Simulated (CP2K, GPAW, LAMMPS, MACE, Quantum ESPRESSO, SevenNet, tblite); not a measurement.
# Site energies of a vacancy of O in glassy 67P2O5-33MgO (mol %) (80 atoms) across programs

At which of several sites of glassy 67P2O5-33MgO (mol %) (80 atoms) does a vacancy of O cost least, and do cheaper methods find the same site as plane waves?

The results are calculated values.

## 1. The structure

The cell holds 80 atoms (20 P, 5 Mg and 55 O), with edges of 10.34, 10.34 and 10.34 Å. Recipe: 80 atoms (20 P, 5 Mg, 55 O) placed at random at 2.44 g/cm³, melted at 4000 K for 10 ps at fixed volume with the Morse and Coulomb pair potential with partial charges (Pedone, Malavasi, Menziani, Cormack and Segre, J. Phys. Chem. B 110, 11780 (2006)). Quenched from 4000 K to 300 K at 25 K/ps and fixed volume, held 5 ps. Then the atoms were relaxed with SevenNet 0 in the fixed cell.

## 2. The reference input

Quantum ESPRESSO 7.5: Kohn-Sham DFT, PBE, SSSP efficiency 1.3.0 pseudopotentials, plane waves. Its input, pw.in, for the unchanged cell:

```
&control
  calculation = 'scf'
  pseudo_dir = './pseudo'
  outdir = './tmp'
  disk_io = 'none'
  tprnfor = .true.
  tstress = .true.
/
&system
  ibrav = 0
  nat = 80
  ntyp = 3
  ecutwfc = 60
  ecutrho = 480
  nosym = .true.
  occupations = 'smearing'
  smearing = 'fd'
  degauss = 0.003675
/
&electrons
  conv_thr = 4.0e-07
  electron_maxstep = 100
  mixing_beta = 0.4
  mixing_mode = 'plain'
  diagonalization = 'david'
/
ATOMIC_SPECIES
P 30.974 P.upf
Mg 24.305 Mg.upf
O 15.999 O.upf
CELL_PARAMETERS angstrom
10.33540 0.00000 0.00000
0.00000 10.33540 0.00000
0.00000 0.00000 10.33540
ATOMIC_POSITIONS crystal
P 0.38465 0.90925 0.34176
P 0.18902 0.90754 0.93592
P 0.73050 0.20941 0.21251
P 0.08209 0.54136 0.99544
[... 74 atom lines left out ...]
O 0.98885 0.31403 0.43534
O 0.25333 0.91676 0.64548
K_POINTS gamma
```

```console
$ OMP_NUM_THREADS=1 mpirun -np 2 pw.x -in pw.in > output.txt
```

Wall time 3.8 min (2 MPI ranks of Arm Neoverse V2, shared host); peak memory 3.2 GiB; 7.6 min of CPU time.

It converged with an r.m.s. force component of 0.15 eV/Å and a pressure of 0.71 GPa.

## 3. The levels

The levels share the cells and solve them as single points, though not every level runs every cell. CPU time is summed over a level's finished runs, on a host shared with the other runs, so it is rough; the force column is the median over cells of the r.m.s. difference of force components from the reference.

| level | basis or training data | k-points | runs finished | CPU time | peak memory (GiB) | force difference (meV/Å) |
| --- | --- | --- | --- | --- | --- | --- |
| QE, PBE | plane waves, SSSP efficiency, 60/480 Ry | Γ | 3 of 3 | 23 min | 3.3 | reference |
| GPAW dzp, PBE | dzp orbitals, PAW, h 0.18 Å | Γ | 2 of 2 | - | - | 563 |
| CP2K double zeta, LDA | DZVP-MOLOPT-SR, GTH-PADE potentials, 1200 Ry | Γ | 2 of 2 | - | - | 386 |
| tblite GFN1-xTB | tight binding with its own dispersion term | Γ | 2 of 2 | - | - | 570 |
| MACE MP-0b3 medium | trained on PBE(+U) plane-wave data | - | 3 of 3 | - | - | 167 |
| SevenNet 0 | trained on PBE(+U) plane-wave data | - | 3 of 3 | - | - | 174 |

The reference's own r.m.s. force component runs from 152 to 177 meV/Å over these cells. SevenNet 0 relaxed the atoms, so in the cells that it relaxed its own forces are small, and its entry isn't an independent test there.

## 4. The sites

Each changed cell was relaxed with SevenNet 0 before the single points. Neighbours are the site's nearest atoms before the change.

```tsv
site	nearest atoms	their mean distance (Å)	atoms within 6 Å	largest move on relaxing (Å)	longest force left in the reference (eV/Å)
O44	P	1.46	62	0.30	0.80
O28	P2	1.64	66	0.62	0.92
```

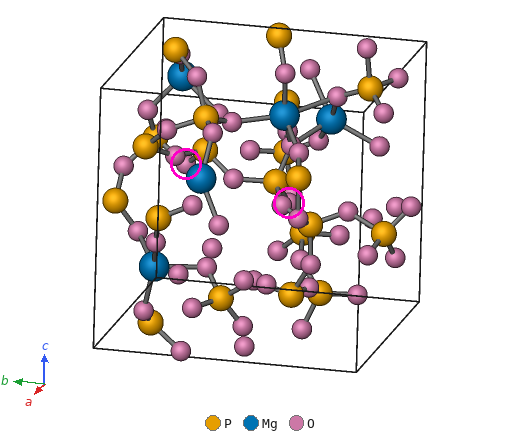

The unchanged cell with the tried sites ringed (phosphorus orange, magnesium blue, oxygen pink). Bonds to atoms that aren't drawn are left out. Some periodic images of atoms are drawn too.

## 5. Site energies

All changed cells hold the same atoms, so within one level their energies compare with no chemical potential. Energies in eV, less that of O44, the reference's cheapest site; the last column is the largest deviation from the reference once each row's mean is taken off.

```tsv
level	O44	O28	cheapest	largest deviation
QE, PBE	0.00	0.87	O44	-
GPAW dzp, PBE	0.00	0.88	O44	0.00
CP2K double zeta, LDA	0.00	1.01	O44	0.07
tblite GFN1-xTB	0.00	1.15	O44	0.14
MACE MP-0b3 medium	0.00	1.27	O44	0.20
SevenNet 0	0.00	1.06	O44	0.10
```

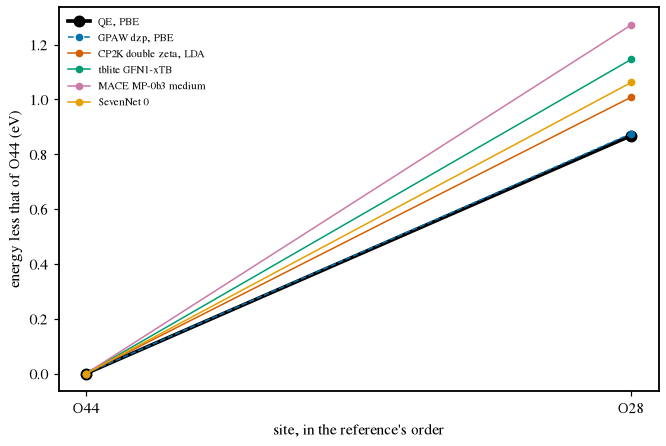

Site energies by level.

## 6. Findings

In the reference the cheapest site is O44 (P) and the dearest O28 (P2), 0.87 eV higher. All 5 other levels pick the same cheapest site. GPAW dzp, PBE follows the reference most closely (0.00 eV at worst) and MACE MP-0b3 medium least (0.20 eV).

The other programs at PBE deviate by 0.00 eV at most, the learned potentials by 0.10 to 0.20 eV. The reference's gap of 2.82 eV in the unchanged cell becomes 2.75 eV (O44) and 2.88 eV (O28).

Caveats: The geometries are those of SevenNet 0; forces of up to 0.92 eV/Å remain in the reference, so relaxing in DFT would lower the energies, by amounts that can differ from site to site and can change the order. For SevenNet 0 alone these are relaxed energies. Defects interact with their periodic images. The reference has no spin polarisation, so cut bonds at a vacancy can't carry moments. Only 2 of the 55 O sites are compared. Learned potentials don't solve for electrons, so the charge or spin state of a defect can't be set in them. The quench rate of 25 K/ps is many orders above laboratory rates, so the cell is likely richer in defects and strain than a real sample. The reference samples only Γ, in a cell whose shortest periodic width is 10 Å. The reference isn't exact: its cutoffs and mesh weren't converged further here, and in our tests on small cells the SSSP efficiency potentials stood apart from two norm-conserving sets for C–F bonds most, for P–O and Y–O bonds less. Where levels are smeared, the DFT runs use Fermi–Dirac occupations at 580 K (0.05 eV), and energies are free energies.

[Logs are printed without paths, hosts, clocks, repeated set-up lines and the standing remarks that a program may print on its own settings, such as how far it seeks lower states.]

[Hosts, paths, dates, database ids (printed as entryN), source tags and the programs' standing remarks are cut or masked in the printed files.]
